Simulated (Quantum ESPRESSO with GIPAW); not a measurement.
# ScF₃: ¹⁹F shift tensor and powder pattern

ScF₃, trigonal, space group R3̄c (No. 167). Shieldings were computed by the GIPAW method with PBEsol in Quantum ESPRESSO, after the atoms had been relaxed in the given cell. The plot shows what the F site would give in a powder that doesn't spin, from the shielding tensor alone; couplings to other nuclei are left out, and 5.8 ppm of broadening is added. No reference line is used, so all values count from the isotropic shift.

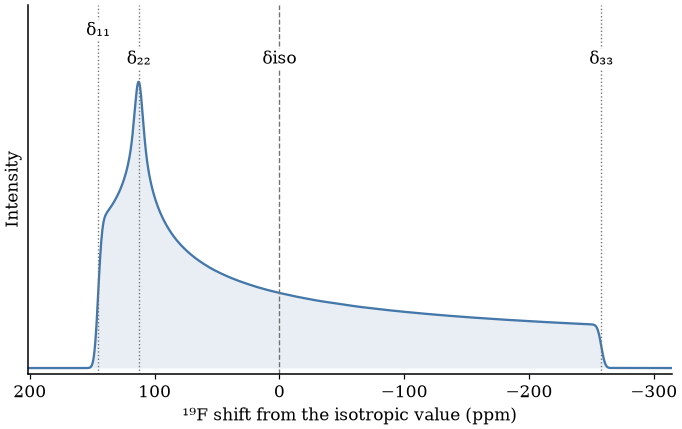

Each F atom has two Sc at 2.01 Å. The pattern's two ends give δ₁₁ = 145.2 ppm and δ₃₃ = −257.9 ppm, its peak δ₂₂ = 112.7 ppm. The span is 403.1 ppm. Fast spinning at the magic angle would gather all this into one line at zero, the mean of the three. NMR of ScF₃ has been measured on another structure (Pm3̄m).

Wall times in the study that this comes from, which may hold more runs than are used here (PBEsol, ScF3, 8 atoms, k-mesh 3×3×3, cutoff 60 Ry), all on 4 MPI ranks of Arm Neoverse V2, shared host:

| program | run | wall time |
| --- | --- | --- |
| Quantum ESPRESSO's pw.x | SCF | 45 s |
| Quantum ESPRESSO's gipaw.x | NMR shieldings | 4.1 min |

Each time is that of one step. Some steps read the files of earlier runs, which need not all be listed here.

[This study's Quantum ESPRESSO runs used a patched development version (8.0dev).]
